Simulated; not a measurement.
# C10H16: a spread of methods and bases

Aim: run C10H16 under a spread of inputs, and see what each costs and gives.

Method: the settings change from run to run; program: unnamed code, Gaussian basis.

## (1) The geometry

An earlier PBE0-D4 in a triple-zeta def2 set relaxation fixed the geometry.

SMILES `C1C2CC3CC1CC(C2)C3`, 26 atoms, charge 0, spin multiplicity 1.

Atoms are counted from 1 here; the program's logs count them from 0.

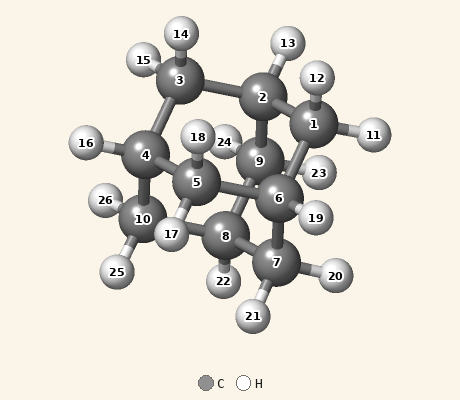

The geometry (carbon grey, hydrogen white); atoms are numbered from 1 in the order of the file.

## (2) wB97/6-31++G**

Options: the search for lower states set to off.

in.yaml reads:

```yaml
crystal:
  periodic: [false, false, false]
  atoms:
    - {symbol: C, position_ang: [-1.317001, 0.138376, -1.170076]}
    - {symbol: C, position_ang: [0.037074, -0.517488, -1.441134]}
    - {symbol: C, position_ang: [0.238600, -1.682407, -0.471864]}
    - {symbol: C, position_ang: [0.198428, -1.168580, 0.967421]}
    - {symbol: C, position_ang: [-1.155946, -0.511068, 1.232998]}
    - {symbol: C, position_ang: [-1.360724, 0.656465, 0.267574]}
    - {symbol: C, position_ang: [-0.245845, 1.682681, 0.470231]}
    - {symbol: C, position_ang: [1.110667, 1.030255, 0.203024]}
    - {symbol: C, position_ang: [1.148721, 0.511483, -1.234524]}
    - {symbol: C, position_ang: [1.309720, -0.138199, 1.168576]}
    - {symbol: H, position_ang: [-1.481020, 0.964238, -1.871585]}
    - {symbol: H, position_ang: [-2.123662, -0.585474, -1.332611]}
    - {symbol: H, position_ang: [0.066234, -0.887746, -2.471461]}
    - {symbol: H, position_ang: [-0.542733, -2.435858, -0.623223]}
    - {symbol: H, position_ang: [1.198990, -2.172318, -0.668621]}
    - {symbol: H, position_ang: [0.342915, -2.004637, 1.659987]}
    - {symbol: H, position_ang: [-1.203224, -0.154476, 2.268221]}
    - {symbol: H, position_ang: [-1.960136, -1.245331, 1.109682]}
    - {symbol: H, position_ang: [-2.331455, 1.125899, 0.459505]}
    - {symbol: H, position_ang: [-0.392149, 2.533735, -0.204588]}
    - {symbol: H, position_ang: [-0.278518, 2.075054, 1.492996]}
    - {symbol: H, position_ang: [1.907751, 1.767072, 0.348875]}
    - {symbol: H, position_ang: [1.025033, 1.343532, -1.937003]}
    - {symbol: H, position_ang: [2.123910, 0.057317, -1.443828]}
    - {symbol: H, position_ang: [1.302534, 0.224329, 2.202791]}
    - {symbol: H, position_ang: [2.287540, -0.602949, 0.998435]}
basis:
  gaussian: {orbitals: "6-31++G**"}
hamiltonian: {xc: {name: wB97}}
scf: {lower_state_search: off}
output: {forces: true}
```

Started as:

```bash
> dft run in.yaml --threads 4 --pin off --events-out ev --progress --plain --max-ram 66560MiB --backend cuda --devices 0, --max-vram 37GiB
```

What it wrote, shortened:

```text
Functional definition: wB97
  name "wB97"
  cite "Chai & Head-Gordon, J. Chem. Phys. 128, 084106 (2008) doi:10.1063/1.2834918"
  cite "Becke, J. Chem. Phys. 107, 8554 (1997) doi:10.1063/1.475007"
[...]
  # The coefficients of nought are those of the uniform gas.
[...]
      + integral(e_c_pw_opposite_spin*poly(b97_u_opposite, 1, cos1, cos2, cos3, cos4))
[...]
2916 factors; their error is unknown
1052 factors; integrals over basis functions are off by at most 8.9e-6 eV
[...]
mean field -10631.62604798 eV, -390.7050508885 hartree, gradient 2.5e-6 eV, S^2 0.000000; 0 other end points of the search recorded, 0 dependent functions left out
[...]
reference -10631.62601591 eV, -390.7050497096 hartree; 38, 38 occupied and 248, 248 virtual orbitals, 2916 factors
Total energy: -10631.62601591 eV, -390.7050497096 hartree
Atom 0 at    -1.317001     0.138376    -1.170076 Å, force    -0.117669     0.012702    -0.104399 eV/Å
Atom 1 at     0.037074    -0.517488    -1.441134 Å, force     0.005183    -0.060318    -0.168603 eV/Å
Atom 2 at     0.238600    -1.682407    -0.471864 Å, force     0.021692    -0.148909    -0.041568 eV/Å
Atom 3 at     0.198428    -1.168580     0.967421 Å, force     0.023214    -0.137407     0.113506 eV/Å
Atom 4 at    -1.155946    -0.511068     1.232998 Å, force    -0.102646    -0.045450     0.110560 eV/Å
Atom 5 at    -1.360724     0.656465     0.267574 Å, force    -0.157291     0.075760     0.030763 eV/Å
[...]
Atom 11 at    -2.123662    -0.585474    -1.332611 Å, force    -0.123339    -0.103473    -0.030026 eV/Å
Atom 12 at     0.066234    -0.887746    -2.471461 Å, force     0.003836    -0.053742    -0.150086 eV/Å
Atom 13 at    -0.542733    -2.435858    -0.623223 Å, force    -0.111265    -0.117490    -0.024224 eV/Å
Atom 14 at     1.198990    -2.172318    -0.668621 Å, force     0.139656    -0.079733    -0.030870 eV/Å
Atom 15 at     0.342915    -2.004637     1.659987 Å, force     0.021169    -0.121500     0.101131 eV/Å
Atom 16 at    -1.203224    -0.154476     2.268221 Å, force    -0.013186     0.048297     0.155953 eV/Å
Atom 17 at    -1.960136    -1.245331     1.109682 Å, force    -0.121959    -0.108740    -0.011245 eV/Å
Atom 18 at    -2.331455     1.125899     0.459505 Å, force    -0.141039     0.068327     0.027848 eV/Å
Atom 19 at    -0.392149     2.533735    -0.204588 Å, force    -0.022559     0.131877    -0.094511 eV/Å
Atom 20 at    -0.278518     2.075054     1.492996 Å, force    -0.005815     0.065576     0.149965 eV/Å
Atom 21 at     1.907751     1.767072     0.348875 Å, force     0.115871     0.107457     0.021046 eV/Å
Atom 22 at     1.025033     1.343532    -1.937003 Å, force    -0.011561     0.122520    -0.107893 eV/Å
Atom 23 at     2.123910     0.057317    -1.443828 Å, force     0.146856    -0.062658    -0.036695 eV/Å
Atom 24 at     1.302534     0.224329     2.202791 Å, force     0.005887     0.051429     0.155218 eV/Å
Atom 25 at     2.287540    -0.602949     0.998435 Å, force     0.148019    -0.067949    -0.017963 eV/Å
Dipole moment:     0.000008    -0.000003    -0.000004 e Å
Checks for a lower state left out: stability, starts, cluster_reference, orbital_swaps, neighbouring_geometries, increment
```

It took 3.9 s on 1 × H100 (card shared with other runs) with 4 threads of AMD EPYC 7R13, shared host.

Largest force 0.180 eV/Å, dipole 0.00 D.

## (3) PBE0-DH/ANO-RCC-VTZP

Options: a point charge of 1.00 e beside it.

Edit in.yaml of step 2 so:

```diff
@@ -30,5 +30,4 @@
 basis:
-  gaussian: {orbitals: "6-31++G**"}
-hamiltonian: {xc: {name: wB97}}
-scf: {lower_state_search: off}
+  gaussian: {orbitals: ANO-RCC-VTZP, point_charges: [{charge: 1.00, position_ang: [6.352, -0.702, 0.933]}]}
+hamiltonian: {xc: {name: PBE0-DH}}
 output: {forces: true}
```

Launched as before.

What it wrote, shortened:

```text
Functional definition: PBE0-DH
  name "PBE0-DH"
  cite "Brémond & Adamo, J. Chem. Phys. 135, 024106 (2011) doi:10.1063/1.3604569"
  cite "Perdew, Burke & Ernzerhof, Phys. Rev. Lett. 77, 3865 (1996) doi:10.1103/PhysRevLett.77.3865"
[...]
2970 factors; integrals over basis functions are off by at most 8.7e-4 eV
[...]
mean field -10621.46633350 eV, -390.3316882675 hartree, gradient 6.5e-7 eV, S^2 0.000000; 0 other end points of the search recorded, 0 dependent functions left out
10 core orbitals not correlated: weight in the atoms' cores, before any rotation towards them, 1.000 or more for the frozen orbitals, at most 0.000 for the correlated occupied ones
reference -10621.46637549 eV, -390.3316898106 hartree; 28, 28 occupied and 486, 486 virtual orbitals, 2970 factors
second order -57.07770813 eV of doubles, -0.00000000 eV of singles
[...]
Atom 16 at    -1.203224    -0.154476     2.268221 Å, force     0.002026    -0.054671    -0.146653 eV/Å
Atom 17 at    -1.960136    -1.245331     1.109682 Å, force     0.152714     0.107111     0.019291 eV/Å
Atom 18 at    -2.331455     1.125899     0.459505 Å, force     0.176538    -0.076818    -0.028823 eV/Å
Atom 19 at    -0.392149     2.533735    -0.204588 Å, force     0.040548    -0.138112     0.102203 eV/Å
Atom 20 at    -0.278518     2.075054     1.492996 Å, force     0.005775    -0.055439    -0.146382 eV/Å
Atom 21 at     1.907751     1.767072     0.348875 Å, force    -0.096612    -0.031922    -0.012602 eV/Å
Atom 22 at     1.025033     1.343532    -1.937003 Å, force     0.028025    -0.128254     0.112187 eV/Å
Atom 23 at     2.123910     0.057317    -1.443828 Å, force    -0.064131     0.005796    -0.010868 eV/Å
Atom 24 at     1.302534     0.224329     2.202791 Å, force    -0.006452    -0.046430    -0.124901 eV/Å
Atom 25 at     2.287540    -0.602949     0.998435 Å, force     0.013470    -0.053822    -0.039185 eV/Å
Dipole moment:    -0.376031     0.046912    -0.050884 e Å
```

Run time: 29 s. Hardware: 1 × H100 (card shared with other runs) with 4 threads of AMD EPYC 7R13, shared host; peak host memory 6 GiB.

Largest force 0.242 eV/Å, dipole 1.84 D.

## (4) SVWN5/def2-mTZVP

Options: coordinates scaled by 0.92.

in.yaml reads:

```yaml
crystal:
  periodic: [false, false, false]
  atoms:
    - {symbol: C, position_ang: [-1.211641, 0.127306, -1.076470]}
    - {symbol: C, position_ang: [0.034108, -0.476089, -1.325843]}
    - {symbol: C, position_ang: [0.219512, -1.547815, -0.434115]}
    - {symbol: C, position_ang: [0.182554, -1.075094, 0.890027]}
    - {symbol: C, position_ang: [-1.063470, -0.470183, 1.134358]}
    - {symbol: C, position_ang: [-1.251866, 0.603948, 0.246168]}
    - {symbol: C, position_ang: [-0.226177, 1.548067, 0.432612]}
    - {symbol: C, position_ang: [1.021813, 0.947834, 0.186782]}
    - {symbol: C, position_ang: [1.056823, 0.470565, -1.135762]}
    - {symbol: C, position_ang: [1.204942, -0.127143, 1.075090]}
    - {symbol: H, position_ang: [-1.362539, 0.887099, -1.721858]}
    - {symbol: H, position_ang: [-1.953769, -0.538636, -1.226002]}
    - {symbol: H, position_ang: [0.060935, -0.816726, -2.273744]}
    - {symbol: H, position_ang: [-0.499315, -2.240989, -0.573365]}
    - {symbol: H, position_ang: [1.103071, -1.998532, -0.615131]}
    - {symbol: H, position_ang: [0.315482, -1.844266, 1.527188]}
    - {symbol: H, position_ang: [-1.106966, -0.142118, 2.086764]}
    - {symbol: H, position_ang: [-1.803325, -1.145705, 1.020907]}
    - {symbol: H, position_ang: [-2.144939, 1.035827, 0.422745]}
    - {symbol: H, position_ang: [-0.360777, 2.331036, -0.188221]}
    - {symbol: H, position_ang: [-0.256236, 1.909050, 1.373557]}
    - {symbol: H, position_ang: [1.755131, 1.625706, 0.320965]}
    - {symbol: H, position_ang: [0.943031, 1.236049, -1.782042]}
    - {symbol: H, position_ang: [1.953997, 0.052731, -1.328322]}
    - {symbol: H, position_ang: [1.198331, 0.206382, 2.026568]}
    - {symbol: H, position_ang: [2.104537, -0.554713, 0.918560]}
basis:
  gaussian: {orbitals: def2-mTZVP}
hamiltonian: {xc: {name: SVWN5}}
output: {forces: true}
```

Started as:

```bash
> dft run in.yaml --threads 4 --pin off --events-out ev --progress --plain --max-ram 66560MiB --backend cpu
```

What it wrote, shortened:

```text
Functional definition: SVWN5
  name "SVWN5"
  cite "Dirac, Proc. Camb. Phil. Soc. 26, 376 (1930) doi:10.1017/S0305004100016108"
  cite "Slater, Phys. Rev. 81, 385 (1951) doi:10.1103/PhysRev.81.385"
  cite "Vosko, Wilk & Nusair, Can. J. Phys. 58, 1200 (1980) doi:10.1139/p80-159"
[...]
2544 factors; their error is unknown
[...]
mean field -10530.22300021 eV, -386.9785576162 hartree, gradient 4.4e-5 eV, S^2 0.000000; 0 other end points of the search recorded, 0 dependent functions left out
[...]
reference -10530.22304648 eV, -386.9785593165 hartree; 38, 38 occupied and 200, 200 virtual orbitals, 2544 factors
Total energy: -10530.22304648 eV, -386.9785593165 hartree
Atom 0 at    -1.211641     0.127306    -1.076470 Å, force    -0.415248     0.044263    -0.369816 eV/Å
Atom 1 at     0.034108    -0.476089    -1.325843 Å, force     0.022217    -0.275469    -0.768650 eV/Å
[...]
Atom 16 at    -1.106966    -0.142118     2.086764 Å, force    -0.262374     1.277439     3.916479 eV/Å
Atom 17 at    -1.803325    -1.145705     1.020907 Å, force    -3.056926    -2.750358    -0.361715 eV/Å
Atom 18 at    -2.144939     1.035827     0.422745 Å, force    -3.678625     1.779083     0.727290 eV/Å
Atom 19 at    -0.360777     2.331036    -0.188221 Å, force    -0.558838     3.270674    -2.455768 eV/Å
Atom 20 at    -0.256236     1.909050     1.373557 Å, force    -0.138829     1.576688     3.812399 eV/Å
Atom 21 at     1.755131     1.625706     0.320965 Å, force     3.020675     2.792684     0.552541 eV/Å
Atom 22 at     0.943031     1.236049    -1.782042 Å, force    -0.369065     3.111107    -2.687763 eV/Å
Atom 23 at     1.953997     0.052731    -1.328322 Å, force     3.688645    -1.638117    -0.866520 eV/Å
Atom 24 at     1.198331     0.206382     2.026568 Å, force     0.073121     1.328052     3.907604 eV/Å
Atom 25 at     2.104537    -0.554713     0.918560 Å, force     3.710507    -1.726876    -0.539056 eV/Å
Dipole moment:     0.000007    -0.000003    -0.000003 e Å
```

Run time: 3.7 s. Hardware: 4 threads of AMD EPYC 7R13, shared host.

Largest force 4.151 eV/Å, dipole 0.00 D.

## (5) wPBEh/ANO-RCC-VTZP

This run has charge +1, multiplicity 2, relativity set to none.

in.yaml reads:

```yaml
crystal:
  periodic: [false, false, false]
  atoms:
    - {symbol: C, position_ang: [-1.317001, 0.138376, -1.170076]}
    - {symbol: C, position_ang: [0.037074, -0.517488, -1.441134]}
    - {symbol: C, position_ang: [0.238600, -1.682407, -0.471864]}
    - {symbol: C, position_ang: [0.198428, -1.168580, 0.967421]}
    - {symbol: C, position_ang: [-1.155946, -0.511068, 1.232998]}
    - {symbol: C, position_ang: [-1.360724, 0.656465, 0.267574]}
    - {symbol: C, position_ang: [-0.245845, 1.682681, 0.470231]}
    - {symbol: C, position_ang: [1.110667, 1.030255, 0.203024]}
    - {symbol: C, position_ang: [1.148721, 0.511483, -1.234524]}
    - {symbol: C, position_ang: [1.309720, -0.138199, 1.168576]}
    - {symbol: H, position_ang: [-1.481020, 0.964238, -1.871585]}
    - {symbol: H, position_ang: [-2.123662, -0.585474, -1.332611]}
    - {symbol: H, position_ang: [0.066234, -0.887746, -2.471461]}
    - {symbol: H, position_ang: [-0.542733, -2.435858, -0.623223]}
    - {symbol: H, position_ang: [1.198990, -2.172318, -0.668621]}
    - {symbol: H, position_ang: [0.342915, -2.004637, 1.659987]}
    - {symbol: H, position_ang: [-1.203224, -0.154476, 2.268221]}
    - {symbol: H, position_ang: [-1.960136, -1.245331, 1.109682]}
    - {symbol: H, position_ang: [-2.331455, 1.125899, 0.459505]}
    - {symbol: H, position_ang: [-0.392149, 2.533735, -0.204588]}
    - {symbol: H, position_ang: [-0.278518, 2.075054, 1.492996]}
    - {symbol: H, position_ang: [1.907751, 1.767072, 0.348875]}
    - {symbol: H, position_ang: [1.025033, 1.343532, -1.937003]}
    - {symbol: H, position_ang: [2.123910, 0.057317, -1.443828]}
    - {symbol: H, position_ang: [1.302534, 0.224329, 2.202791]}
    - {symbol: H, position_ang: [2.287540, -0.602949, 0.998435]}
basis:
  gaussian: {orbitals: ANO-RCC-VTZP}
total_charge: 1
magnetization: {spin_polarized: true, initial_magnetization: 1}
hamiltonian: {xc: {name: wPBEh}, pseudopotentials: {relativity: none}}
```

Started as:

```bash
> dft run in.yaml --threads 4 --pin off --events-out ev --progress --plain --max-ram 66560MiB --backend cuda --devices 0, --max-vram 37GiB
```

What it wrote, shortened:

```text
Functional definition: wPBEh
  name "wPBEh"
  cite "Heyd, Scuseria & Ernzerhof, J. Chem. Phys. 118, 8207 (2003) doi:10.1063/1.1564060"
  cite "Krukau, Vydrov, Izmaylov & Scuseria, J. Chem. Phys. 125, 224106 (2006) doi:10.1063/1.2404663"
  cite "Heyd & Scuseria, J. Chem. Phys. 120, 7274 (2004) doi:10.1063/1.1668634"
  cite "Ernzerhof & Perdew, J. Chem. Phys. 109, 3313 (1998) doi:10.1063/1.476928"
  cite "Perdew, Burke & Ernzerhof, Phys. Rev. Lett. 77, 3865 (1996) doi:10.1103/PhysRevLett.77.3865"
  parent pbe
[...]
3158 factors; their error is unknown
211 factors; integrals over basis functions are off by at most 4.7e-7 eV
[...]
mean field -10614.74836578 eV, -390.0848075075 hartree, gradient 3.3e-6 eV, S^2 0.752035; 12 other end points of the search recorded, 0 dependent functions left out
reference -10614.74842617 eV, -390.0848097268 hartree; 38, 37 occupied and 486, 487 virtual orbitals, 3158 factors
WARN: the results are in doubt because the basis set is contracted for relativity, which is off
Total energy: -10614.74842617 eV, -390.0848097268 hartree
In doubt: the basis set is contracted for relativity, which is off
```

Wall time 37 s (1 × H100 (card shared with other runs) with 4 threads of AMD EPYC 7R13, shared host); peak host memory 1.8 GiB.

⟨S²⟩ 0.752. The log holds a warning on this run.

## (6) B3LYP5/x2c-TZVPPall

Options: atoms shaken by 0.08 Å.

in.yaml reads:

```yaml
crystal:
  periodic: [false, false, false]
  atoms:
    - {symbol: C, position_ang: [-1.525822, 0.124955, -1.204486]}
    - {symbol: C, position_ang: [0.157305, -0.577568, -1.349909]}
    - {symbol: C, position_ang: [0.336928, -1.601379, -0.438185]}
    - {symbol: C, position_ang: [0.192142, -1.232696, 1.087163]}
    - {symbol: C, position_ang: [-1.210630, -0.389894, 1.294374]}
    - {symbol: C, position_ang: [-1.414065, 0.634498, 0.236962]}
    - {symbol: C, position_ang: [-0.289787, 1.774852, 0.417126]}
    - {symbol: C, position_ang: [1.065289, 0.934672, 0.288709]}
    - {symbol: C, position_ang: [1.096851, 0.523933, -1.263803]}
    - {symbol: C, position_ang: [1.252263, -0.338738, 1.176396]}
    - {symbol: H, position_ang: [-1.425066, 0.981871, -1.882000]}
    - {symbol: H, position_ang: [-2.036896, -0.655484, -1.220537]}
    - {symbol: H, position_ang: [0.103192, -0.839358, -2.558521]}
    - {symbol: H, position_ang: [-0.489740, -2.380194, -0.586280]}
    - {symbol: H, position_ang: [1.156870, -2.071338, -0.677593]}
    - {symbol: H, position_ang: [0.269503, -2.101530, 1.645592]}
    - {symbol: H, position_ang: [-1.254993, -0.145833, 2.351401]}
    - {symbol: H, position_ang: [-1.894759, -1.223979, 1.120841]}
    - {symbol: H, position_ang: [-2.280154, 0.949291, 0.415370]}
    - {symbol: H, position_ang: [-0.362260, 2.604787, -0.146137]}
    - {symbol: H, position_ang: [-0.124024, 2.070370, 1.423766]}
    - {symbol: H, position_ang: [1.703307, 1.804490, 0.399679]}
    - {symbol: H, position_ang: [1.119281, 1.431244, -1.971297]}
    - {symbol: H, position_ang: [2.006430, -0.036002, -1.361918]}
    - {symbol: H, position_ang: [1.525836, 0.195568, 2.242714]}
    - {symbol: H, position_ang: [2.383544, -0.626001, 0.978824]}
basis:
  gaussian: {orbitals: x2c-TZVPPall}
hamiltonian: {xc: {name: B3LYP5}}
output: {forces: true}
```

Launched as before.

What it wrote, shortened:

```text
Functional definition: B3LYP5
  name "B3LYP5"
  cite "Stephens, Devlin, Chabalowski & Frisch, J. Phys. Chem. 98, 11623 (1994) doi:10.1021/j100096a001"
  cite "Becke, Phys. Rev. A 38, 3098 (1988) doi:10.1103/PhysRevA.38.3098"
  cite "Lee, Yang & Parr, Phys. Rev. B 37, 785 (1988) doi:10.1103/PhysRevB.37.785"
  cite "Vosko, Wilk & Nusair, Can. J. Phys. 58, 1200 (1980) doi:10.1139/p80-159"
[...]
2744 factors; their error is unknown
[...]
mean field -10626.28203770 eV, -390.5086621329 hartree, gradient 5.0e-5 eV, S^2 0.000000; 0 other end points of the search recorded, 0 dependent functions left out
[...]
reference -10626.28239657 eV, -390.5086753209 hartree; 38, 38 occupied and 496, 496 virtual orbitals, 2744 factors
Total energy: -10626.28239657 eV, -390.5086753209 hartree
Relativity: scalar
[...]
Atom 16 at    -1.254993    -0.145833     2.351401 Å, force    -0.182389     0.703703    -0.108063 eV/Å
Atom 17 at    -1.894759    -1.223979     1.120841 Å, force    -0.668850     0.229092     0.264555 eV/Å
Atom 18 at    -2.280154     0.949291     0.415370 Å, force    -7.176438     3.472650     1.752214 eV/Å
Atom 19 at    -0.362260     2.604787    -0.146137 Å, force    -0.070121     2.512162    -2.423197 eV/Å
Atom 20 at    -0.124024     2.070370     1.423766 Å, force    -1.127113     0.587160     1.271082 eV/Å
Atom 21 at     1.703307     1.804490     0.399679 Å, force     1.411101    -0.776729     0.572852 eV/Å
Atom 22 at     1.119281     1.431244    -1.971297 Å, force    -0.539250    -1.588603     0.933638 eV/Å
Atom 23 at     2.006430    -0.036002    -1.361918 Å, force     1.445379     0.362225    -0.533156 eV/Å
Atom 24 at     1.525836     0.195568     2.242714 Å, force    -1.246991    -1.448260    -1.573253 eV/Å
Atom 25 at     2.383544    -0.626001     0.978824 Å, force    -2.271186    -0.439564    -0.109864 eV/Å
Dipole moment:    -0.021051    -0.016902     0.038377 e Å
```

Run time: 7.5 s. Hardware: 1 × H100 (card shared with other runs) with 4 threads of AMD EPYC 7R13, shared host.

Largest force 11.484 eV/Å, dipole 0.23 D.

(Continued in part 2 of 2.)
